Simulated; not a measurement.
## Run report: Mg$_{4}$HO$_{8}$ (charge +1), geometry relaxation (part 1 of 3)

Mg$_{4}$HO$_{8}$ (defect cell, 13 atoms in the cell, total charge +1), computed with DFT PBE, scalar-relativistic, plane waves, PAW, PAW set soft_1, no spin polarisation.

The structure derives from a Materials Project entry. Figures and captions count atoms from 1; the log counts them from 0 in places.

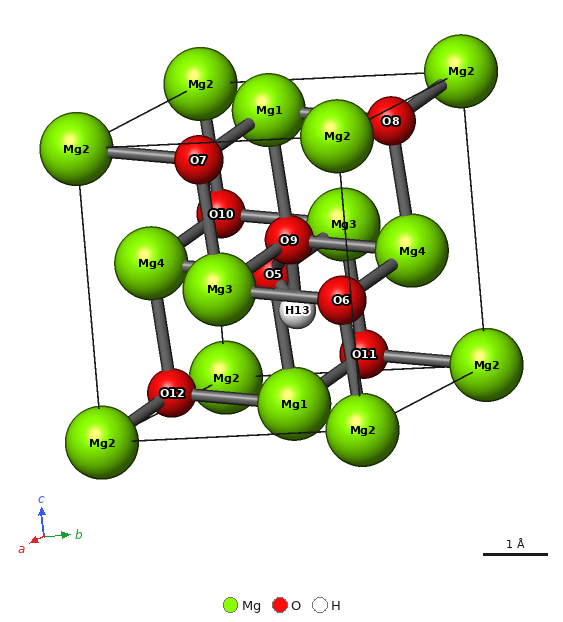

The starting structure (ball-and-stick view of the cell of the calculation, seen slightly off an axis; atoms are numbered from 1 in the order of the input). An atom can appear more than once, as a periodic image.

Input file
```yaml
crystal:
  lattice:
    - [-3.2061686422, -1.8510823286, 3.4867686335]
    - [3.2061686422, -1.8510823286, 3.4867686335]
    - [0.0, 3.7021646573, 3.4867686335]
  atoms:
    - { symbol: Mg, position: [0.5, 0.5, 0.0] }
    - { symbol: Mg, position: [0.0, 0.0, 0.0] }
    - { symbol: Mg, position: [0.0, 0.5, 0.5] }
    - { symbol: Mg, position: [0.5, 0.0, 0.5] }
    - { symbol: O, position: [0.4288833844, 0.4288833844, 0.4288833844] }
    - { symbol: O, position: [0.9288833844, 0.9288833844, 0.4288833844] }
    - { symbol: O, position: [0.9288833844, 0.4288833844, 0.9288833844] }
    - { symbol: O, position: [0.4288833844, 0.9288833844, 0.9288833844] }
    - { symbol: O, position: [0.5711166156, 0.5711166156, 0.5711166156] }
    - { symbol: O, position: [0.0711166156, 0.0711166156, 0.5711166156] }
    - { symbol: O, position: [0.0711166156, 0.5711166156, 0.0711166156] }
    - { symbol: O, position: [0.5711166156, 0.0711166156, 0.0711166156] }
    - { symbol: H, position: [0.5833427447, 0.5833427447, 0.3333427447] }
total_charge: 1
basis:
  ecutwfc: 420
kpoints:
  mp_grid: { grid: [6, 6, 6] }
hamiltonian:
  xc: pbe
  pseudopotentials: { kind: paw, paw: { folder: soft_1 } }
scf:
  occupations: { method: gaussian, width: 0.05 }
output:
  forces: true
  stress: true
  eigenvalues: true
  write_density: true
  write_potential: true
  elf: true
  volumetric_format: npy
relax:
  adjacent_minimum: "off"
  f_tol: 0.03
  max_steps: 40
```

Launch command:
```bash
dft run input.yaml --threads 4 --pin off --max-ram 8192MiB --backend cpu --events-out ev --progress --plain --runs-dir out
```

What the program printed
```
Warning: output.stress: scf.convergence.dr2_threshold = 1e-7 eV (the SCF's general default) is looser than the 1.3e-9 eV advised for a printed stress (1e-10 eV for each atom of the cell: 13). What an SCF threshold leaves in a stress goes as its square root, and in the free energy as the threshold itself, and one threshold admits the most on a small cell: of the crystals measured, under no hybrid functional and no lock of the moments, on runs that ended without the residual-converged pass, on stresses that held no estimate of that error, the worst erred by over 100 MPa in a component at 1e-7 eV an atom and by under 5 at 1e-10. Every solve of this run answers to scf.convergence.dr2_threshold, and the tensor of one is reported: a single SCF on the reported geometry and on this run's grids (its basis.xc_grid and basis.ecutrho_ratio typed), with scf.convergence.dr2_threshold at 1.3e-9 eV or tighter, prints it and tightens no other solve. Else set scf.convergence.dr2_threshold to 1.3e-9 eV or tighter. The threshold is an SCF's pass mark: one that does not reach it within its budget of iterations ends unconverged, or closes short of it on a stop that the run arms, and scf.convergence.dr2_threshold's page says what that costs each kind of run
Engine: dft, aarch64-unknown-linux-gnu
Pseudopotentials: kind: paw
Pseudopotential: Mg, paw, valence charge 10, recommended cutoff 420 eV (normal), [file]
Pseudopotential: O, paw, valence charge 6, recommended cutoff 420 eV (normal), [file]
Pseudopotential: H, paw, valence charge 1, recommended cutoff 420 eV (normal), [file]
Functional definition: PBE
  parameter kappa = 0.804
  parameter beta = 0.06672455060314922
  exchange = pbe_x(kappa = kappa, mu = beta*pi^2/3)
  correlation = pbe_c(beta = beta)
Crystal: 13 atoms, lattice volume = 124.161 Å³
Basis set: ecut = 420 eV, 2471 PW (Γ), exchange–correlation on 72×72×72 points (8 copies of the dense FFT grid, shifted against one another)
Bands: 57, of which v1, the nominal top of the filled ones, is band 44 counted from 1 (43 counted from 0)
Symmetry: 2 space group operations
Space group: Cm (ITA 8), of the structure as read, at distance tolerance 5.0e-5 Å
k-points: 68 of 216 (time reversal used)
Non-local potential: Mg, projectors of the file, l = 0: 3, l = 1: 2, l = 2: 1
Non-local potential: O, projectors of the file, l = 0: 2, l = 1: 2, l = 2: 1
Non-local potential: H, projectors of the file, l = 0: 2, l = 1: 1
PAW form: soft (Blöchl's): semilocal exchange-correlation on the pseudo side does not see the compensation charge
PAW one-centre angular grid: Mg, 110 points (default); XC on 64 Gauss nodes
PAW one-centre angular grid: O, 110 points (default); XC on 64 Gauss nodes
PAW one-centre angular grid: H, 110 points (default); XC on 64 Gauss nodes
Initial density: superposition of atomic densities (chi_scale 0.1, normalization cell, long waves kept (reshape's long-wave potential 0.01 eV rms))
Initial wavefunctions: pseudopotential atomic-orbital guess
Functional: x = pbe(κ = 0.804, μ = 0.2195149727645171), c = pbe(β = 0.06672455060314922)
SCF iter   1: F=—  HF=-12261.417715 eV  |F-HF|=—  |Δ(HF+E_count)|=         —  Δρ=1.48e-1  dr2=1.68e1  ethr=3.10e-3  ⟨swp⟩=6.0  Hψ=14941  notcnv=0  defer=18
preconditioner: auto → Resta (q_TF=auto, 2.576 Å⁻¹)  ε∞=3.7  [insulator: Δε(μ)=2.604 eV  Ē_g=15.213 eV  σ=0.050 eV  W_gap=1.00  n_scr=32 (ndim 8)  ℏωp=24.9 eV  f_vac=0.000  D(μ)=0.00/eV (n_scr^D=0)  ε∞_Penn≈3.7]
SCF iter   2: F=—  HF=-12256.562297 eV  |F-HF|=—  |Δ(HF+E_count)|=    4.86e0  Δρ=7.33e-2  dr2=4.73e0  ethr=3.10e-3  ⟨swp⟩=3.0  Hψ=7850  notcnv=0  defer=526
SCF iter   3: F=—  HF=-12255.124970 eV  |F-HF|=—  |Δ(HF+E_count)|=    1.44e0  Δρ=1.03e-2  dr2=1.84e-1  ethr=3.10e-3  ⟨swp⟩=3.0  Hψ=6774  notcnv=0  defer=526
SCF iter   4: F=—  HF=-12255.111816 eV  |F-HF|=—  |Δ(HF+E_count)|=   1.32e-2  Δρ=2.95e-3  dr2=1.15e-2  ethr=2.09e-4  ⟨swp⟩=3.3  Hψ=7831  notcnv=0  defer=532
SCF iter   5: F=—  HF=-12255.117979 eV  |F-HF|=—  |Δ(HF+E_count)|=   6.16e-3  Δρ=6.83e-4  dr2=4.93e-4  ethr=1.31e-5  ⟨swp⟩=2.0  Hψ=5014  notcnv=0  defer=532
SCF iter   6: F=—  HF=-12255.118582 eV  |F-HF|=—  |Δ(HF+E_count)|=   6.03e-4  Δρ=1.34e-4  dr2=2.36e-5  ethr=5.60e-7  ⟨swp⟩=2.0  Hψ=5165  notcnv=0  defer=532
SCF iter   7: F=-12255.118618 eV  HF=-12255.118618 eV  |F-HF|=4.05e-8  |Δ(HF+E_count)|=   3.55e-5  Δρ=4.13e-5  dr2=1.69e-6  ethr=2.56e-8  ⟨swp⟩=18.9  Hψ=40592  notcnv=0
SCF 1 converged in 7 iterations: F = -12255.118618 eV  dr2 = 1.69e-6
  greatest PAW one-centre occupation: 1.000 electrons in one spin orbital (limit 2), on the Mg atom at site 1 (counted from 0), in its partial waves of l = 0
relax step   1: F+E_penalty+E_count = -12255.11861762 eV  Δ(F+E_penalty+E_count) = +0.000e0 eV  max|allowed force component| = 2.457e0 eV/Å  Δτ_max = 0.0000 Å  (7 SCF iters, dr2 threshold 2.25e-5 eV, accepted)
Initial density: handed on by an earlier stage of this run
Initial wavefunctions: those handed on with the density
iter 1 solved again at ethr=1.74e-4 eV; its pass at ethr=3.10e-3 eV (dr2=1.53e-1 eV) is discarded
SCF iter   1: F=—  HF=-12255.374086 eV  |F-HF|=—  |Δ(HF+E_count)|=         —  Δρ=1.86e-2  dr2=1.54e-1  ethr=1.74e-4  ⟨swp⟩=1.0  Hψ=13166  notcnv=0  defer=542
preconditioner: auto → Resta (q_TF=auto, 2.576 Å⁻¹)  ε∞=3.6  [insulator: Δε(μ)=0.895 eV  Ē_g=15.385 eV  σ=0.050 eV  W_gap=1.00  n_scr=32 (ndim 8)  ℏωp=24.9 eV  f_vac=0.050  D(μ)=0.00/eV (n_scr^D=0)  ε∞_Penn≈3.6]
SCF iter   2: F=—  HF=-12255.355962 eV  |F-HF|=—  |Δ(HF+E_count)|=   1.81e-2  Δρ=9.55e-3  dr2=4.08e-2  ethr=1.74e-4  ⟨swp⟩=3.0  Hψ=6351  notcnv=0  defer=542
SCF iter   3: F=—  HF=-12255.357350 eV  |F-HF|=—  |Δ(HF+E_count)|=   1.39e-3  Δρ=4.31e-3  dr2=1.82e-2  ethr=4.64e-5  ⟨swp⟩=2.0  Hψ=6396  notcnv=0  defer=542
SCF iter   4: F=—  HF=-12255.354017 eV  |F-HF|=—  |Δ(HF+E_count)|=   3.33e-3  Δρ=6.81e-4  dr2=3.42e-4  ethr=2.06e-5  ⟨swp⟩=2.0  Hψ=5041  notcnv=0  defer=542
SCF iter   5: F=—  HF=-12255.354145 eV  |F-HF|=—  |Δ(HF+E_count)|=   1.27e-4  Δρ=3.10e-4  dr2=8.14e-5  ethr=3.89e-7  ⟨swp⟩=2.0  Hψ=6117  notcnv=0  defer=542
SCF iter   6: F=-12255.354145 eV  HF=-12255.354142 eV  |F-HF|=2.83e-6  |Δ(HF+E_count)|=   2.18e-6  Δρ=7.96e-5  dr2=5.56e-6  ethr=9.25e-8  ⟨swp⟩=18.4  Hψ=39463  notcnv=0
SCF 2 converged in 6 iterations: F = -12255.354145 eV  dr2 = 5.56e-6
  greatest PAW one-centre occupation: 1.000 electrons in one spin orbital (limit 2), on the Mg atom at site 3 (counted from 0), in its partial waves of l = 0
relax step   2: F+E_penalty+E_count = -12255.35414519 eV  Δ(F+E_penalty+E_count) = -2.355e-1 eV  max|allowed force component| = 1.860e0 eV/Å  Δτ_max = 0.0914 Å  (6 SCF iters, dr2 threshold 1.00e-4 eV, accepted)
SCF iter   1: F=—  HF=-12255.693112 eV  |F-HF|=—  |Δ(HF+E_count)|=         —  Δρ=2.87e-2  dr2=8.73e-1  ethr=2.11e-3  ⟨swp⟩=4.0  Hψ=8772  notcnv=0  defer=529
preconditioner: auto → Resta (q_TF=auto, 2.576 Å⁻¹)  ε∞=3.6  [insulator: Δε(μ)=0.051 eV  Ē_g=15.336 eV  σ=0.050 eV  W_gap=0.53  n_scr=32 (ndim 8)  ℏωp=24.9 eV  f_vac=0.050  D(μ)=0.81/eV (n_scr^D=0)  ε∞_Penn≈3.6]
SCF iter   2: F=—  HF=-12255.653585 eV  |F-HF|=—  |Δ(HF+E_count)|=   3.95e-2  Δρ=2.29e-2  dr2=3.74e-1  ethr=9.93e-4  ⟨swp⟩=2.1  Hψ=5114  notcnv=0  defer=538
SCF iter   3: F=—  HF=-12255.590896 eV  |F-HF|=—  |Δ(HF+E_count)|=   6.27e-2  Δρ=9.20e-3  dr2=3.78e-2  ethr=4.25e-4  ⟨swp⟩=2.1  Hψ=5416  notcnv=0  defer=536
SCF iter   4: F=—  HF=-12255.589961 eV  |F-HF|=—  |Δ(HF+E_count)|=   9.35e-4  Δρ=3.11e-3  dr2=1.46e-2  ethr=4.30e-5  ⟨swp⟩=2.0  Hψ=7168  notcnv=0  defer=537
SCF iter   5: F=—  HF=-12255.588071 eV  |F-HF|=—  |Δ(HF+E_count)|=   1.89e-3  Δρ=9.83e-4  dr2=1.46e-3  ethr=1.66e-5  ⟨swp⟩=2.1  Hψ=3828  notcnv=0  defer=537
SCF iter   6: F=—  HF=-12255.587996 eV  |F-HF|=—  |Δ(HF+E_count)|=   7.52e-5  Δρ=5.75e-4  dr2=3.31e-4  ethr=1.65e-6  ⟨swp⟩=2.0  Hψ=4887  notcnv=0  defer=537
SCF iter   7: F=—  HF=-12255.587978 eV  |F-HF|=—  |Δ(HF+E_count)|=   1.85e-5  Δρ=2.07e-4  dr2=4.43e-5  ethr=1.14e-7  ⟨swp⟩=17.6  Hψ=36296  notcnv=0
SCF iter   8: F=-12255.587974 eV  HF=-12255.587975 eV  |F-HF|=7.21e-7  |Δ(HF+E_count)|=   2.60e-6  Δρ=5.43e-5  dr2=3.77e-6  ethr=5.03e-8  ⟨swp⟩=12.3  Hψ=35201  notcnv=0
SCF 3 converged in 8 iterations: F = -12255.587974 eV  dr2 = 3.77e-6
relax step   3: F+E_penalty+E_count = -12255.58797423 eV  Δ(F+E_penalty+E_count) = -2.338e-1 eV  max|allowed force component| = 1.317e0 eV/Å  Δτ_max = 0.0988 Å  (8 SCF iters, dr2 threshold 1.00e-4 eV, accepted)
SCF iter   1: F=—  HF=-12257.877889 eV  |F-HF|=—  |Δ(HF+E_count)|=         —  Δρ=9.07e-2  dr2=1.31e1  ethr=3.10e-3  ⟨swp⟩=4.2  Hψ=9873  notcnv=0  defer=185
preconditioner: auto → LDOS  [metal: Δε(μ)=0.007 eV  Ē_g=15.570 eV  σ=0.050 eV  W_gap=0.08  n_scr=32 (ndim 8)  ℏωp=24.9 eV  f_vac=0.054  D(μ)=12.22/eV (n_scr^D=154)  β→1.0]
SCF iter   2: F=—  HF=-12257.102805 eV  |F-HF|=—  |Δ(HF+E_count)|=   7.75e-1  Δρ=7.90e-2  dr2=6.53e0  ethr=3.10e-3  ⟨swp⟩=3.0  Hψ=6730  notcnv=0  defer=498
preconditioner: auto → Resta (q_TF=auto, 2.576 Å⁻¹)  ε∞=3.6  [insulator: Δε(μ)=0.767 eV  Ē_g=15.407 eV  σ=0.050 eV  W_gap=1.00  n_scr=32 (ndim 8)  ℏωp=24.9 eV  f_vac=0.057  D(μ)=0.00/eV (n_scr^D=0)  ε∞_Penn≈3.6  β→0.5]
SCF iter   3: F=—  HF=-12256.096674 eV  |F-HF|=—  |Δ(HF+E_count)|=    1.01e0  Δρ=2.14e-2  dr2=2.68e-1  ethr=3.10e-3  ⟨swp⟩=2.0  Hψ=6246  notcnv=0  defer=554
SCF iter   4: F=—  HF=-12256.084477 eV  |F-HF|=—  |Δ(HF+E_count)|=   1.22e-2  Δρ=1.31e-2  dr2=2.94e-1  ethr=3.05e-4  ⟨swp⟩=2.5  Hψ=6500  notcnv=0  defer=491
SCF iter   5: F=—  HF=-12256.060595 eV  |F-HF|=—  |Δ(HF+E_count)|=   2.39e-2  Δρ=5.46e-3  dr2=3.88e-2  ethr=3.05e-4  ⟨swp⟩=2.0  Hψ=4284  notcnv=0  defer=491
SCF iter   6: F=—  HF=-12256.059288 eV  |F-HF|=—  |Δ(HF+E_count)|=   1.31e-3  Δρ=4.25e-3  dr2=2.33e-2  ethr=4.41e-5  ⟨swp⟩=2.0  Hψ=4675  notcnv=0  defer=491
SCF iter   7: F=—  HF=-12256.057218 eV  |F-HF|=—  |Δ(HF+E_count)|=   2.07e-3  Δρ=1.29e-3  dr2=1.72e-3  ethr=2.64e-5  ⟨swp⟩=1.0  Hψ=3728  notcnv=0  defer=491
SCF iter   8: F=—  HF=-12256.057208 eV  |F-HF|=—  |Δ(HF+E_count)|=   1.04e-5  Δρ=8.11e-4  dr2=8.20e-4  ethr=1.95e-6  ⟨swp⟩=2.0  Hψ=4518  notcnv=0  defer=491
SCF iter   9: F=—  HF=-12256.057114 eV  |F-HF|=—  |Δ(HF+E_count)|=   9.33e-5  Δρ=2.07e-4  dr2=4.98e-5  ethr=1.14e-7  ⟨swp⟩=17.7  Hψ=37411  notcnv=0
SCF iter  10: F=-12256.057113 eV  HF=-12256.057115 eV  |F-HF|=2.49e-6  |Δ(HF+E_count)|=   5.68e-7  Δρ=6.18e-5  dr2=4.92e-6  ethr=5.65e-8  ⟨swp⟩=12.3  Hψ=34557  notcnv=0
SCF 4 converged in 10 iterations: F = -12256.057113 eV  dr2 = 4.92e-6
  Residual-converged pass: ⟨swp⟩=1.0  Hψ=4148  notcnv=0  max |occ|·‖R‖ = 6.9e-9 eV (tolerance 1.0e-8 eV)  dr2=4.92e-6  dr2_onsite=1.76e-7  max |Δocc| = 1.7e-10
relax step   4: F+E_penalty+E_count = -12256.05711254 eV  Δ(F+E_penalty+E_count) = -4.691e-1 eV  max|allowed force component| = 1.740e0 eV/Å  Δτ_max = 0.1742 Å  (10 SCF iters, dr2 threshold 1.00e-4 eV, accepted)
SCF iter   1: F=—  HF=-12256.906069 eV  |F-HF|=—  |Δ(HF+E_count)|=         —  Δρ=6.06e-2  dr2=5.25e0  ethr=3.10e-3  ⟨swp⟩=3.7  Hψ=8747  notcnv=0  defer=390
preconditioner: auto → LDOS  [metal: Δε(μ)=0.004 eV  Ē_g=15.681 eV  σ=0.050 eV  W_gap=0.05  n_scr=32 (ndim 8)  ℏωp=24.9 eV  f_vac=0.061  D(μ)=13.50/eV (n_scr^D=196)  β→1.0]
SCF iter   2: F=—  HF=-12256.384957 eV  |F-HF|=—  |Δ(HF+E_count)|=   5.21e-1  Δρ=2.53e-2  dr2=2.38e-1  ethr=3.10e-3  ⟨swp⟩=2.0  Hψ=4839  notcnv=0  defer=488
SCF iter   3: F=—  HF=-12256.344481 eV  |F-HF|=—  |Δ(HF+E_count)|=   4.05e-2  Δρ=9.79e-3  dr2=1.49e-1  ethr=2.71e-4  ⟨swp⟩=2.0  Hψ=5574  notcnv=0  defer=488
SCF iter   4: F=—  HF=-12256.336861 eV  |F-HF|=—  |Δ(HF+E_count)|=   7.62e-3  Δρ=2.42e-3  dr2=5.40e-3  ethr=1.70e-4  ⟨swp⟩=2.0  Hψ=4334  notcnv=0  defer=488
SCF iter   5: F=—  HF=-12256.338136 eV  |F-HF|=—  |Δ(HF+E_count)|=   1.27e-3  Δρ=1.73e-3  dr2=3.57e-3  ethr=6.14e-6  ⟨swp⟩=1.3  Hψ=3890  notcnv=0  defer=488
SCF iter   6: F=—  HF=-12256.338031 eV  |F-HF|=—  |Δ(HF+E_count)|=   1.05e-4  Δρ=1.18e-3  dr2=1.68e-3  ethr=4.05e-6  ⟨swp⟩=1.0  Hψ=3389  notcnv=0  defer=488
SCF iter   7: F=—  HF=-12256.337882 eV  |F-HF|=—  |Δ(HF+E_count)|=   1.48e-4  Δρ=6.97e-4  dr2=6.67e-4  ethr=1.91e-6  ⟨swp⟩=1.7  Hψ=3554  notcnv=0  defer=488
SCF iter   8: F=—  HF=-12256.337809 eV  |F-HF|=—  |Δ(HF+E_count)|=   7.32e-5  Δρ=3.85e-4  dr2=2.04e-4  ethr=7.58e-7  ⟨swp⟩=1.9  Hψ=3715  notcnv=0  defer=488
SCF iter   9: F=—  HF=-12256.337797 eV  |F-HF|=—  |Δ(HF+E_count)|=   1.25e-5  Δρ=1.65e-4  dr2=3.63e-5  ethr=1.14e-7  ⟨swp⟩=17.7  Hψ=36819  notcnv=0
SCF iter  10: F=-12256.337787 eV  HF=-12256.337794 eV  |F-HF|=7.52e-6  |Δ(HF+E_count)|=   2.43e-6  Δρ=8.63e-5  dr2=8.75e-6  ethr=4.12e-8  ⟨swp⟩=11.0  Hψ=29033  notcnv=0
SCF 5 converged in 10 iterations: F = -12256.337787 eV  dr2 = 8.75e-6
  Residual-converged pass: ⟨swp⟩=1.0  Hψ=4148  notcnv=0  max |occ|·‖R‖ = 7.0e-9 eV (tolerance 1.0e-8 eV)  dr2=8.75e-6  dr2_onsite=4.02e-7  max |Δocc| = 1.2e-10
relax step   5: F+E_penalty+E_count = -12256.33778661 eV  Δ(F+E_penalty+E_count) = -2.807e-1 eV  max|allowed force component| = 9.537e-1 eV/Å  Δτ_max = 0.2000 Å  (10 SCF iters, dr2 threshold 1.00e-4 eV, accepted)
iter 1 solved again at ethr=3.09e-3 eV; its pass at ethr=3.10e-3 eV (dr2=2.72e0 eV) is discarded
```

The PBE relaxation behind this (13 atoms in its input) took 6.2 min of wall time on 4 threads of Arm Neoverse N1, with a peak memory of 0.67 GiB. The host was shared, and the program was a development build.
